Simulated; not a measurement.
A structure file:

```
CELL_PARAMETERS angstrom
3.11848 0.00000 0.00000
0.00000 3.11848 0.00000
0.00000 0.00000 3.11848
ATOMIC_POSITIONS crystal
Re 0.00000 0.00000 0.00000
Pd 0.50000 0.50000 0.50000
```

### What would a drawing of this structure show?

Formula: RePd. The atoms follow space group Pm-3m (No. 221); the Bravais lattice is primitive cubic. It adopts the structure known as caesium chloride (CsCl, B2) type. In the cell are 1 Re, 1 Pd, which makes 1 formula unit. The neighbours of Re are eight Pd in a cubic arrangement at 2.70 Å. Pd is linked to eight Re in a cubic arrangement at 2.70 Å. Not all metal-metal contacts are counted. The bonds build a three-dimensional framework.

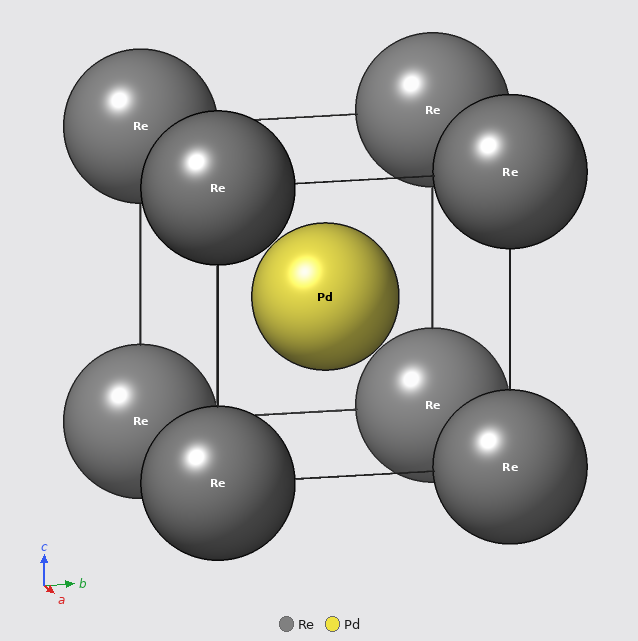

Crystal structure, spheres-only style, seen slightly off an axis. Lines trace the edges of the conventional unit cell.

It derives from a structure listed in the Materials Project, with elements exchanged, so it need not be a known form of the compound. It was relaxed with DFT PBE, scalar-relativistic, plane waves, PAW.

The PBE cell relaxation behind this (2 atoms in its input) took 18 s of wall time on one thread (processor not recorded). The program was a development build.
